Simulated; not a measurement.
# O₂: states at the band edges and the Seebeck coefficient

O₂ (space group P2/c, No. 13), a = 3.988 Å, b = 3.913 Å, c = 2.944 Å and β = 111.5°. The bands were computed in the unnamed code with LDA on 10 × 10 × 12 k-points. The Boltzmann equation is solved for rigid bands with a constant relaxation time τ. The cell was relaxed with the same functional.

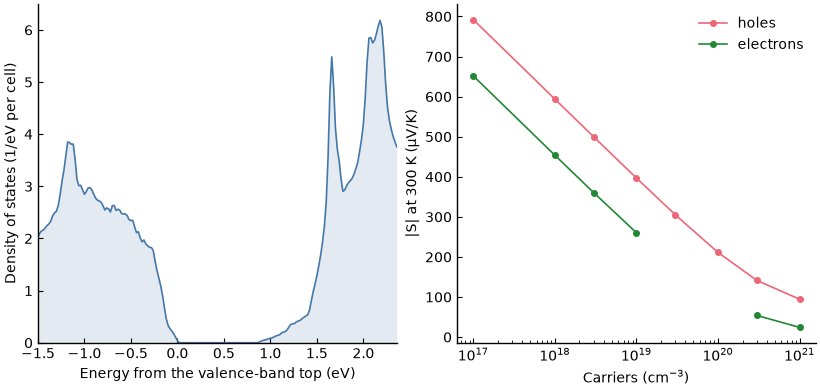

The computed gap is 0.87 eV; gaps from LDA are as a rule too small. Within 0.3 eV of the edges of the gap the cell has 0.26 states below and 0.032 above, both spins counted. Where an edge holds more states, the same number of carriers leaves the Fermi level further out of the band, so |S| is larger for holes: 397 against 260 µV/K for electrons at 10¹⁹ cm⁻³. Points that the mesh of k-points doesn't resolve are missing. The run says nothing on whether this crystal structure is the stable one.

Measured cost of this study's runs, whether or not they are used above (unnamed code, LDA, O, 4 atoms, cutoff 420 eV), all on 2 threads of Arm Neoverse V2, shared host:

| run | k-mesh | dense mesh | runs | wall time |
| --- | --- | --- | --- | --- |
| SCF | 6×6×6 | – | 1 | 1.1 s |
| cell relaxation | 6×6×6 | – | 1 | 8.4 s |
| cell relaxation | 8×8×10 | – | 2 | 53 to 54 s each |
| SCF, dense-mesh levels and bands, from a saved state | 8×8×10 | 10×10×12 | 1 | 7.3 s |
| SCF and states at listed k-points, from a saved state | 8×8×10 | – | 3 | 3 to 5.2 s each |
